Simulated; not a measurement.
# ScAl: which structure is lowest, part 3 of 3

Which of 2 starting structures gives the lowest energy for ScAl? Each is relaxed alike.

DFT PBE, scalar-relativistic, plane waves, PAW. Earlier steps stand in the parts before.

### 7 Variant: ecutwfc 58.8 Ry, ecutrho_ratio 4, n_extra_bands 8

The input, input.yaml:

```yaml
crystal:
  lattice:
    - [1.6753264006, -5.5467079747, 0.0]
    - [1.6753264006, 5.5467079747, 0.0]
    - [0.0, 0.0, 4.3586436598]
  atoms:
    - { symbol: Sc, position: [0.8384217741, 0.1615782259, 0.25] }
    - { symbol: Sc, position: [0.1615782259, 0.8384217741, 0.75] }
    - { symbol: Al, position: [0.5699431724, 0.4300568276, 0.25] }
    - { symbol: Al, position: [0.4300568276, 0.5699431724, 0.75] }
basis:
  ecutwfc: "58.8 Ry"
  ecutrho_ratio: 4
kpoints:
  mp_grid: { grid: [12, 12, 12] }
hamiltonian:
  xc: pbe
scf:
  occupations: { method: gaussian, width: 0.1 }
  n_extra_bands: 8
output:
  forces: true
  eigenvalues: true
  stress: true
```

Started as:

```console
$ dft run input.yaml --threads 1 --pin off --max-ram 2560MiB --backend cpu --events-out ev --progress --plain --runs-dir out
```

Output, shortened:

```text
Warning: RAYON_NUM_THREADS=1 ignored (pool sized by the plan → 1); use --threads N
scf.n_extra_bands = 8 over 14 filled bands (N_el = 28.0): the run solves 22 bands
[...]
Pseudopotentials: kind: paw
Pseudopotential: Sc, paw, valence charge 11, recommended cutoff 420 eV (normal), Sc.paw
Pseudopotential: Al, paw, valence charge 3, recommended cutoff 420 eV (normal), Al.paw
Functional definition: PBE
[...]
Crystal: 4 atoms, lattice volume = 81.006 Å³
[...]
  atom   1  Sc     0.00000000    -0.00035042     0.00000000
  atom   2  Sc     0.00000000     0.00035042     0.00000000
  atom   3  Al     0.00000000     0.00045899     0.00000000
  atom   4  Al     0.00000000    -0.00045899     0.00000000
[...]
--- Stress (GPa, compression-positive) ---
       -0.004831       0.000000       0.000000
        0.000000       0.006580       0.000000
        0.000000       0.000000       0.018149
  P = ⅓ Tr σ = 0.0066 GPa (0.066 kbar)
--- Band table (eV; the first three rows and the last of 301) ---
[... band rows left out ...]
[...]
```

Wall time 79 s (1 thread of Intel Xeon Platinum 8488C (Sapphire Rapids), shared host); peak memory 1.3 GiB.

```
    run     ending  energy change  pressure (GPa)  gap (eV)  force (eV/Å)  cycles     time
 step 6  converged              0             0.0      0.00          0.00       -  9.1 min
variant  converged  -0.7 meV/atom             0.0      0.00          0.00       6     79 s
```

Changing the cutoff, numerical grids and band count moves the energy by -0.7 meV/atom.

### 8 What came out

This closing draws on all 3 parts.

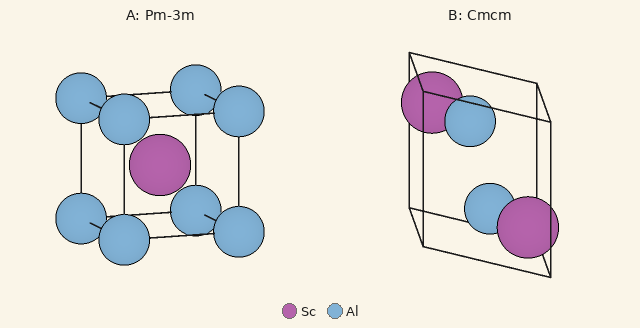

The relaxed structures, one cell each, at one scale.

Formation energies count from the elements, computed with the same settings in runs not shown here.

| candidate | start | space group at the end | atoms | volume (Å³/atom) | energy above the lowest (meV/atom) | gap on the mesh (eV) | formation energy (eV/atom) |
| --- | --- | --- | --- | --- | --- | --- | --- |
| A | structure listed in a database for this formula (Pm-3m, No. 221) | Pm-3m | 2 | 19.29 | 0.0 | 0.00 | -0.448 |
| B | structure listed in a database for this formula (Cmcm, No. 63) | Cmcm | 4 | 20.25 | 41.9 | 0.00 | -0.406 |

**Reading.** A (Pm-3m) is lowest, 42 meV/atom under B. Other structures, not tried here, may lie lower. With -0.45 eV/atom the lowest lies under the elements, which doesn't yet make it stable against other compounds of them.
